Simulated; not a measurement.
# ScF3 (Pm-3m): H_i (bond centre, by F), q = +1, part 2 of 2

How does the lattice of ScF3 (Pm-3m) respond to H_i (bond centre, by F) at charge +1, and which states lie at the filling edge? The model is a cell of 48 host atoms with 1 H put in.

Plane-wave PAW DFT, LDA; relaxation and single points of a defect supercell at fixed charge in a uniform background.

So far. Step 2 (Relaxing the atoms, LDA): Among the atoms that came to bonding distance: F46–H49 1.08 Å (from 2.22).

### Step 3. Levels and charges at this geometry

Level of this step: plane-wave PAW DFT, LDA; single point of a charged defect supercell on the structure relaxed with LDA.

This run also reports how far each state near the gap is spread.

qp1.point/input.yaml reads:

```yaml
crystal:
  checkpoint: "../qp1.relax_smeared.run"
  host: checkpoint
total_charge: 1
basis:
  ecutwfc: 420
  xc_grid: 2
hamiltonian:
  xc: lda
kpoints:
  mp_grid: { grid: [1, 1, 1] }
scf:
  occupations: { method: fermi_dirac, width: 0.01 }
  max_iter: 100
output:
  forces: true
  eigenvalues: true
  charged_corrections:
    epsilon: 2.25
    static_epsilon: 8.33
    defect_position: [0.499517, 0.250483, 0.500241]
  eigenstates: { localisation: true }
  populations: true
  band_densities: [{ bands: [v1, v1] }, { bands: [c1, c1] }]
  write_density: true
  write_potential: true
  volumetric_format: npy
  elf: true
checkpoint:
  write: "../qp1.point.run"
  compress: false
  write_wavefunctions: false
  write_every: 100000
```

Command:

```
$ dft run input.yaml --threads 4 --pin off --max-ram 7536MiB --backend cpu --events-out ev --progress --plain --runs-dir out
```

Numbers of over 12 decimals in the logs are rounded to 6 here.

Log:

```text
[...]
crystal.checkpoint: the structure is that of <dir>, a `relax` run, at its step 18: its result, under lda at a charge of 1 e; 49 atoms read, 0 with a starting moment; no density is read with it (checkpoint.read); crystal.structure_sha256 for this input is
[...]
Crystal: 49 atoms, lattice volume = 752.610 Å³
Basis set: ecut = 420 eV, 14745 PW (Γ), exchange–correlation on 120×120×160 points (8 copies of the dense FFT grid, shifted against one another)
Bands: 241, of which v1, the nominal top of the filled ones, is band 192 counted from 1 (191 counted from 0)
Symmetry: 1 space group operations
[...]
k-points: 1
[...]
SCF iter   1: F=—  HF=-53752.345400 eV  |F-HF|=—  |Δ(HF+E_count)|=         —  Δρ=1.17e-2  dr2=8.59e-1  ethr=1.77e-3  ⟨swp⟩=4.0  Hψ=863  notcnv=0  defer=12
[...]
SCF iter   9: F=-53752.118397 eV  HF=-53752.118397 eV  |F-HF|=3.10e-8  |Δ(HF+E_count)|=   1.89e-7  Δρ=1.50e-6  dr2=1.75e-8  ethr=2.60e-11  ⟨swp⟩=14.0  Hψ=1680  notcnv=0
SCF 1 converged in 9 iterations: F = -53752.118397 eV  dr2 = 1.75e-8
[...]
SCF converged after 9 iterations
Free energy (F): -53752.118397 eV
[...]
Internal energy: -53752.118397 eV  (E = F + TS)
E sigma→0 (E₀):  -53752.118397 eV
Fermi energy:    2.783152 eV
[...]
--- Forces (eV/Å), atoms counted from 1 ---
  atom   1  Sc    -0.00011315     0.00029270     0.00020871
  atom   2  Sc     0.00021324    -0.00056730     0.00043393
  [... 2 atoms left out ...]
  atom   5  Sc    -0.00020591     0.00007055    -0.00033348
  [... 8 atoms left out ...]
  atom  14  F      0.00023457     0.00139094    -0.00083444
  [... 5 atoms left out ...]
  atom  20  F      0.00094914     0.00000511    -0.00074251
  [... 7 atoms left out ...]
  atom  28  Sc    -0.00038898    -0.00031159     0.00133344
  [... 5 atoms left out ...]
  atom  34  F     -0.00037409    -0.00004196     0.00012575
  [... 1 atom left out ...]
  atom  36  F     -0.00033101     0.00032863     0.00054440
  atom  37  F      0.00035985    -0.00041442    -0.00022033
  [... 5 atoms left out ...]
  atom  43  F     -0.00100838     0.00048124     0.00062195
  [... 2 atoms left out ...]
  atom  46  F      0.00081322     0.00107114    -0.00164584
  [... 2 atoms left out ...]
  atom  49  H     -0.00014442    -0.00356591     0.00186009
  max |Σ_I F_I| component: 1.26e-5 eV/Å
--- Charged-cell corrections in eV (Makov–Payne, q = +1.000 e, ε = 2.250 of the electrons, 8.330 with the ions) ---
[...]
E_corr1          = +0.992460  (monopole, q²α_M/2εL)
  F Makov-Payne    = n/a  (the rows are of the electrons' constant alone; dft place-levels tells what screens the charge)
[...]
--- Band table (eV) ---
[...]
--- Löwdin populations: 49 sites ---
  site symbol       q [e]
     0     Sc      9.5964
     1     Sc      9.6016
  [... 2 atoms left out ...]
     4     Sc      9.6021
  [... 8 atoms left out ...]
    13      F      7.4277
  [... 5 atoms left out ...]
    19      F      7.4333
  [... 7 atoms left out ...]
    27     Sc      9.5944
  [... 5 atoms left out ...]
    33      F      7.4357
  [... 1 atom left out ...]
    35      F      7.4353
    36      F      7.4012
  [... 5 atoms left out ...]
    42      F      7.3963
  [... 2 atoms left out ...]
    45      F      7.3941
  [... 2 atoms left out ...]
    48      H      0.5400
  spilling = 0.002311 (of n_electrons = 384.000000)
--- Band densities, each state counted as filled ---
  window                                       electrons  max residual (eV)  cut levels
  bands: [v1, v1]                               2.000000             3.2e-9           0
  bands: [c1, c1]                               2.000000             9.4e-5           0
```

The job ended after 3 s (4 threads of Intel Xeon 6975P-C (Granite Rapids), shared host; peak memory 0.86 GiB).

States next to the filling edge at the first k-point, on the run's own zero (eigenstates.tsv). The participation number counts the atoms that a state is spread over, of 49; bands count from 0.

```csv
spin,band,energy (eV),occupation,participation,largest share on,share
both,186,-0.480,2.00,19.0,F19,0.09
both,187,-0.465,2.00,14.2,F22,0.15
both,188,-0.447,2.00,14.8,F7,0.16
both,189,-0.410,2.00,14.8,F19,0.11
both,190,-0.381,2.00,11.1,F18,0.14
both,191,-0.374,2.00,9.6,F17,0.16
both,192,5.936,0.00,7.7,Sc28,0.26
both,193,5.991,0.00,11.8,Sc28,0.21
both,194,6.085,0.00,15.8,Sc28,0.14
both,195,6.128,0.00,8.9,Sc25,0.17
both,196,6.288,0.00,4.3,Sc28,0.46
```

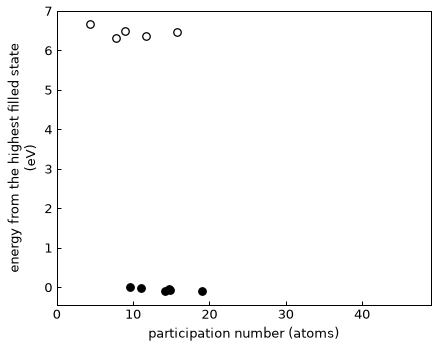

States next to the filling edge at the first k-point: energy against spread. Filled marks are occupied, open marks empty.

Under LDA at the zone centre alone, the highest filled state is spread over 10 of 49 atoms, and the lowest empty one, 6.31 eV above it, is spread over 8 of 49 atoms.

Löwdin populations of the atoms near the centre, and their excess over far atoms of the same element, which can also hold differences between inequivalent host sites (the log counts sites from 0):

```csv
atom,distance from the centre (Å),electrons,excess
F14,1.00,7.428,-0.002
Sc28,1.17,9.594,-0.005
H49,1.51,0.540,-
F46,2.05,7.394,-0.035
F34,2.18,7.436,0.006
F36,2.19,7.435,0.006
F43,2.32,7.396,-0.033
Sc5,2.99,9.602,0.003
```

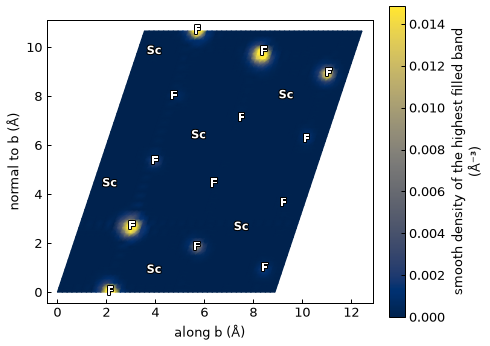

Smooth density of the highest filled band in the bc plane at fractional x = 0.500, through the centre, with atoms of Sc and F within 0.45 Å of it.

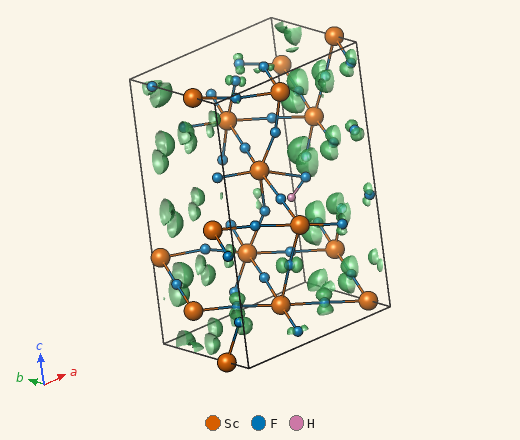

Surface of smooth density of the highest filled band = 0.029 Å⁻³, which holds about 70 % of the integral of its size. Bonds to atoms that aren't drawn are left out.

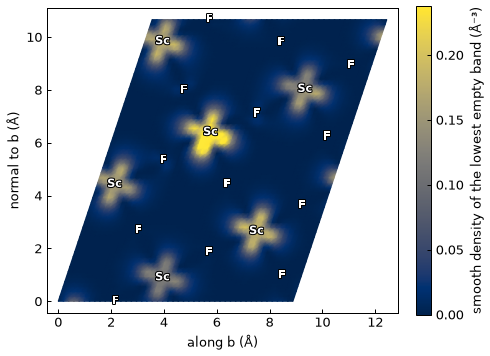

Smooth density of the lowest empty band in the bc plane at fractional x = 0.500, through the centre, with atoms of Sc and F within 0.45 Å of it.

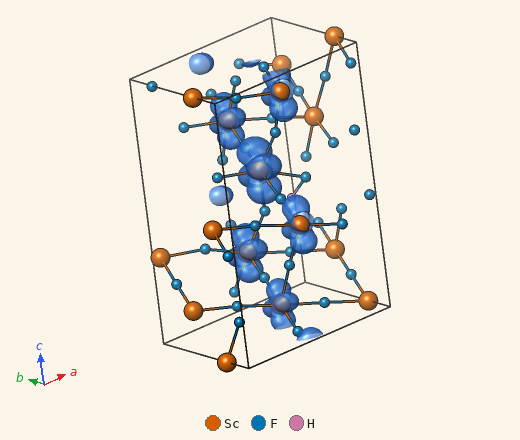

Surface of smooth density of the lowest empty band = 0.024 Å⁻³, which holds about 70 % of the integral of its size. Bonds to atoms that aren't drawn are left out.

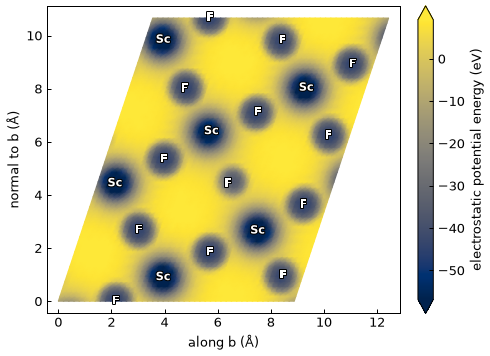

Electrostatic potential energy in the bc plane at fractional x = 0.500, through the centre, with atoms of Sc and F within 0.45 Å of it. With pseudopotentials it is smooth inside the atoms' cores, unlike the true potential.

From the caveats of place-levels on the LDA run of this state at the zone centre alone, each cut to its opening words:

- charge +1: it parts from the run at its places by a charge that spreads by about 3.7 Å along one vector (1.4 Å or more is wide), by its potential at epsilon 2.25, taken [...]
- charge +1: its only k-point is the zone centre, where a defect's energies can be off by tenths of an eV or more
- charge +1: its alignment with the host at atomic sites is doubtful: the mean over the far sites moves by -0.0634 eV from their farther parts to their nearer, more than [...]
- charge +1: its displacements don't fall off away from the defect: farther atoms stand 0.055 Å off the host's places

### Step 4. What came out

| Quantity | Value |
| --- | --- |
| charge | +1 |
| total moment | none, the run has no spin polarisation |
| energy gained in the first finished relaxation of this state as set up | 14.62 eV, from the start as set up |
| largest displacement from the places given at the start | 1.52 Å |
| neighbours of H49 | F 1.08, F 1.25, Sc 2.25, F 2.51, F 2.77, F 2.79, F 2.82 Å |
| highest filled state at the first k-point | spread over 10 of 49 atoms |
| lowest empty state at the first k-point | 6.31 eV above it, spread over 8 of 49 atoms |

What this shows: At charge +1 the cell relaxes by 14.62 eV from its start (a figure that depends in part on that start) in its first finished relaxation; after the last one (LDA) atoms stand up to 1.52 Å from the places given at the start; at the first k-point the highest filled state is spread over 10 of 49 atoms and the lowest empty one lies 6.31 eV above it. place-levels (LDA) holds charge +1 at 0 μB. The energy fell by 14.615 eV from the randomly displaced start; against the sites as typed, H49 ends farthest off, by 1.52 Å, once the mean shift is taken out. H49 ends 1.51 Å from where it was put, so the defect's name tells the start alone. Against a neutral run at the same places, place-levels reads the difference in charge as wide (3.65 Å where it is widest against the cell, wide from 1.38 Å); the carrier so read can be that of either run. What this leaves open: sampling at the zone centre alone can move energies of charged and open-shell states by tenths of an eV or more in cells of this size; the images are only 8.9 Å apart; LDA makes the gap too small and tends to spread out bound carriers.

[Logs are printed without paths, hosts, clocks, repeated set-up lines and the standing remarks that a program may print on its own settings, such as how far it seeks lower states.]

[Hosts, paths, dates, database ids (printed as entryN), source tags and the programs' standing remarks are cut or masked in the printed files.]

[A defect's name tells the site on which it was built; relaxed atoms can leave that site.]

[For some hosts the program warned that the k-mesh of the response run may be too coarse for force constants and the static dielectric constant; such warnings are not shown here.]
